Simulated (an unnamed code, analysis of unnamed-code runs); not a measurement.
# A hop of Cs in Cs2S (Pnma), charge −1, part 2 of 4

Aim: the barrier of one jump in Cs2S (Pnma) at charge −1: V_Cs hop (3.9 Å). The model is a cell of 48 host atoms with 1 Cs taken out; Cs is the atom that moves.

unnamed code; plane-wave PAW DFT, PBEsol; nudged elastic band between two relaxed defect structures at fixed charge in a uniform background.

So far: The structure; Relaxation of the start point, charge −1.

### Step 3. Relaxation of the end point, charge −1

Level of this step: plane-wave PAW DFT, PBEsol; relaxation of all atoms of a defect supercell at fixed charge in a uniform background (unnamed code).

The end point is relaxed in the same cell and settings, so that the two energies compare.

Input file qm1.end/input.yaml:

```yaml
crystal:
  lattice:
    - [-8.50491852, 5.28657313, 10.28257706]
    - [8.50491852, -5.28657313, 10.28257706]
    - [8.50491852, 5.28657313, -10.28257706]
  atoms:
    - { symbol: Cs, position: [0.03976104, 0.40255727, 0.11279624] }
    - { symbol: Cs, position: [0.03976104, 0.90255727, 0.61279624] }
[... 1 atom line left out ...]
    - { symbol: Cs, position: [0.53976104, 0.90255727, 0.11279624] }
[... 1 atom line left out ...]
    - { symbol: Cs, position: [0.46023896, 0.59744273, 0.38720376] }
[... 3 atom lines left out ...]
    - { symbol: Cs, position: [0.46023896, 0.5730352, 0.86279624] }
[... 5 atom lines left out ...]
    - { symbol: Cs, position: [0.53976104, 0.9269648, 0.63720376] }
[... 9 atom lines left out ...]
    - { symbol: Cs, position: [0.16225816, 0.71519644, 0.30293828] }
[... 2 atom lines left out ...]
    - { symbol: Cs, position: [0.662045, 0.714622, 0.802577] }
[... 1 atom line left out ...]
    - { symbol: Cs, position: [0.83774184, 0.78480356, 0.19706172] }
[... 1 atom line left out ...]
    - { symbol: S, position: [0.18011895, 0.93293448, 0.50281553] }
[... 1 atom line left out ...]
    - { symbol: S, position: [0.68011895, 0.93293448, 0.00281553] }
[... 1 atom line left out ...]
    - { symbol: S, position: [0.31988105, 0.56706552, 0.49718447] }
[... 1 atom line left out ...]
    - { symbol: S, position: [0.81988105, 0.56706552, 0.99718447] }
[... 5 atom lines left out ...]
    - { symbol: S, position: [0.18011895, 0.67730341, 0.74718447] }
[... 1 atom line left out ...]
    - { symbol: S, position: [0.68011895, 0.67730341, 0.24718447] }
total_charge: -1
basis:
  ecutwfc: 420
  xc_grid: 2
hamiltonian:
  xc: pbesol
kpoints:
  mp_grid: { grid: [1, 1, 1] }
scf:
  occupations: { method: fixed }
  max_iter: 60
output:
  forces: true
relax:
  f_tol: 0.015
  max_steps: 70
  random_displacement: { amplitude: 0.03, seed: 6834 }
```

The run is started by

```bash
> dft run input.yaml --threads 4 --pin off --max-ram 7536MiB --backend cpu --events-out ev --progress --plain --runs-dir out
```

Numbers of over 12 decimals in the logs are rounded to 6 here.

The program printed:

```text
[...]
Crystal: 47 atoms, lattice volume = 1849.296 Å³
Basis set: ecut = 420 eV, 36123 PW (Γ), exchange–correlation on 192×192×192 points (8 copies of the dense FFT grid, shifted against one another)
Bands: 235, of which v1, the nominal top of the filled ones, is band 188 counted from 1 (187 counted from 0)
Symmetry: 1 space group operations
k-points: 1
[...]
SCF iter   1: F=—  HF=-187360.721455 eV  |F-HF|=—  |Δ(HF+E_count)|=         —  Δρ=3.61e-3  dr2=5.13e-1  ethr=1.77e-3  ⟨swp⟩=6.0  Hψ=797  notcnv=0  defer=45
[...]
SCF iter   6: F=-187360.617036 eV  HF=-187360.617034 eV  |F-HF|=2.52e-6  |Δ(HF+E_count)|=   2.13e-5  Δρ=1.28e-5  dr2=5.42e-6  ethr=1.50e-9  ⟨swp⟩=3.0  Hψ=958  notcnv=0
SCF 1 converged in 6 iterations: F = -187360.617036 eV  dr2 = 5.42e-6
[...]
F+E_penalty+E_count = -187361.13494908 eV   max|allowed force component| = 1.306e-2 eV/Å
  atoms:
    - { symbol: Cs, position: [0.035154, 0.404566, 0.105831] }
    - { symbol: Cs, position: [0.063221, 0.890995, 0.622913] }
    [... 1 atom left out ...]
    - { symbol: Cs, position: [0.518105, 0.890808, 0.077775] }
    [... 1 atom left out ...]
    - { symbol: Cs, position: [0.458620, 0.595575, 0.386427] }
    [... 3 atoms left out ...]
    - { symbol: Cs, position: [0.440683, 0.584365, 0.840908] }
    [... 5 atoms left out ...]
    - { symbol: Cs, position: [0.539240, 0.930146, 0.640087] }
    [... 9 atoms left out ...]
    - { symbol: Cs, position: [0.173790, 0.720173, 0.326611] }
    [... 2 atoms left out ...]
    - { symbol: Cs, position: [0.643338, 0.720271, 0.796228] }
    [... 1 atom left out ...]
    - { symbol: Cs, position: [0.837888, 0.786019, 0.198144] }
    [... 3 atoms left out ...]
    - { symbol: S, position: [0.693542, 0.940273, 0.012829] }
    [... 1 atom left out ...]
    - { symbol: S, position: [0.314773, 0.551800, 0.486895] }
    [... 1 atom left out ...]
    - { symbol: S, position: [0.825393, 0.574772, 0.999062] }
    [... 8 atoms left out ...]
[key lines of the parts left out:]
SCF converged after 2 iterations
Free energy (F): -187361.134949 eV
Fermi energy:    5.004580 eV
```

It took 34 s on 4 threads of Arm Neoverse V2, shared host; peak memory 1.7 GiB; 2.2 min of CPU time.

The steps of the relaxation:

```
step  energy less that of the first step (eV)  largest force component (eV/Å)
   1                                   0.0000                          0.4166
   2                                  -0.4150                          0.1257
   3                                  -0.4970                          0.0832
   4                                  -0.5179                          0.0131
   5                                  -0.5179                          0.0131
```

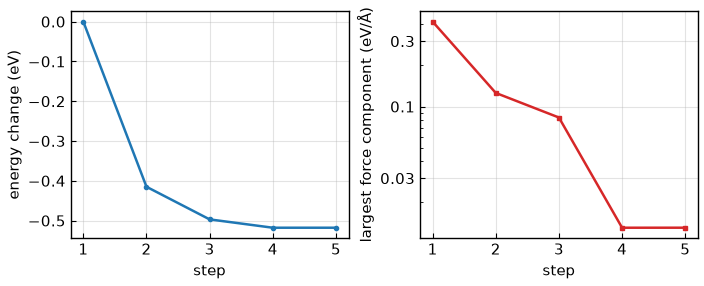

Energy and largest force along the relaxation.

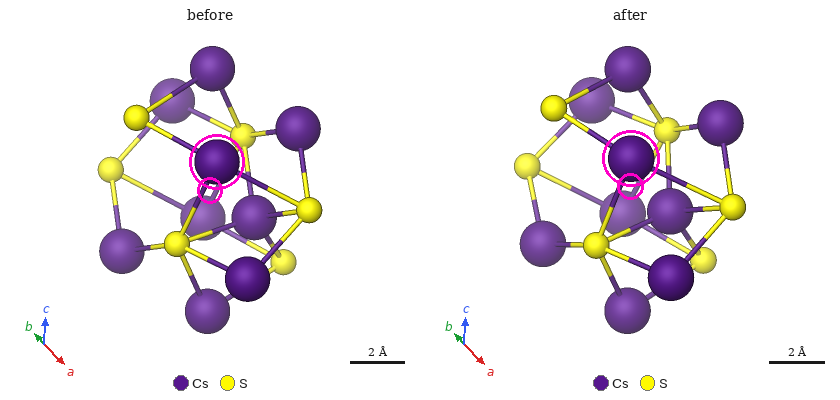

Before and after: the atoms that start within 5 Å of the centre. Cs10, which moves most, is ringed if it is among them. A ring with no atom in it marks the middle of the ideal hop.

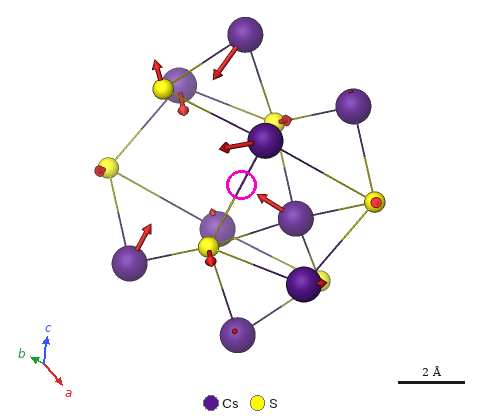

Displacements in the relaxation from the typed sites near the centre, exaggerated, the mean shift taken out; the longest in the cell stands for 0.32 Å. A ring marks the middle of the ideal hop wherever no atom is near it.

The atoms that moved most (Å, from the sites as typed, ahead of the random displacement, the mean shift of all atoms taken out):

```
atom      dx      dy      dz  length
Cs10   0.081  -0.277   0.134   0.319
 Cs2  -0.207   0.240   0.012   0.318
Cs12   0.079   0.275   0.134   0.316
 Cs4  -0.209  -0.236   0.010   0.315
 Cs5  -0.244   0.003  -0.149   0.286
Cs29   0.158  -0.161  -0.075   0.237
Cs26   0.150   0.161  -0.080   0.234
 S37  -0.169   0.001  -0.110   0.202
```

Neighbours of Cs29 at the end:

```
atom  distance (Å)
 S35         3.341
 S37         3.390
 S43         3.399
 S39         3.451
Cs16         3.903
Cs31         3.923
 Cs6         4.011
Cs14         4.032
Cs10         4.055
```

Numbers from this step:

```
free energy                                                                                       : -187361.1349 eV
largest move from the ideal geometry of this structure, a common shift of the far atoms taken out : 0.3418 Å
```

The relaxation gained 0.518 eV and ended with a largest force component of 0.013 eV/Å. The end lies within 1 meV of the start.

[end of part 2 of 4]

[Logs are printed without paths, hosts, clocks, repeated set-up lines and the standing remarks that a program may print on its own settings, such as how far it seeks lower states.]

[Hosts, paths, dates, database ids (printed as entryN), source tags and the programs' standing remarks are cut or masked in the printed files.]
